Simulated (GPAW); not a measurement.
# The band structure of BeSe with and without spin–orbit coupling

BeSe (space group F4̄3m, No. 216), with a = 5.070 Å. Bands by LDA in GPAW; spin–orbit coupling was added to the finished states, not iterated to self-consistency. Each panel has its zero at its own valence-band top.

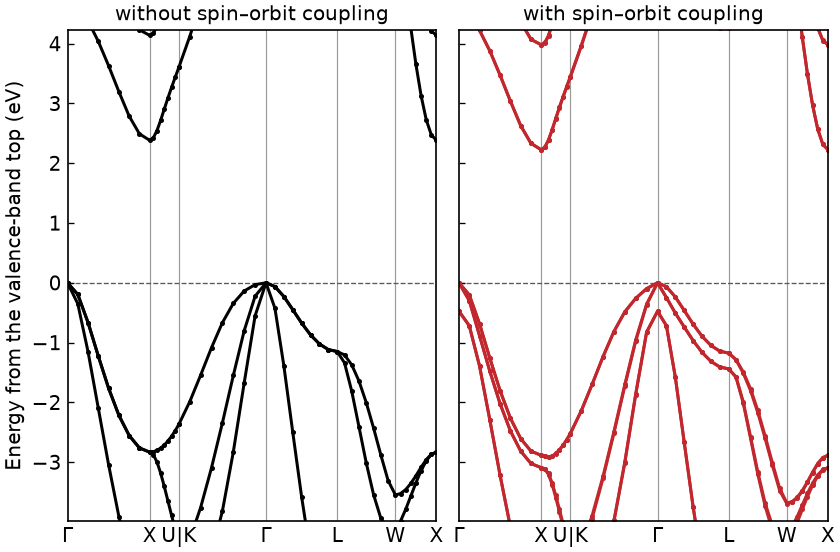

With spin–orbit coupling the gap on this path goes from 2.38 to 2.22 eV. The valence-band top, at Γ, is threefold degenerate without the coupling and splits by 0.48 eV with it.

Unless a measurement is named, the values are calculated.

Wall times in the study that this comes from, which may hold more runs than are used here (GPAW, LDA, BeSe, 2 atoms, cutoff 600 eV), all on 4 MPI ranks of Arm Neoverse V2, shared host:

| run | k-mesh | wall time |
| --- | --- | --- |
| SCF | 8×8×8 | 3.6 s |
| bands | – | 4.1 s |

Each time is that of one step. Some steps read the files of earlier runs, which need not all be listed here.
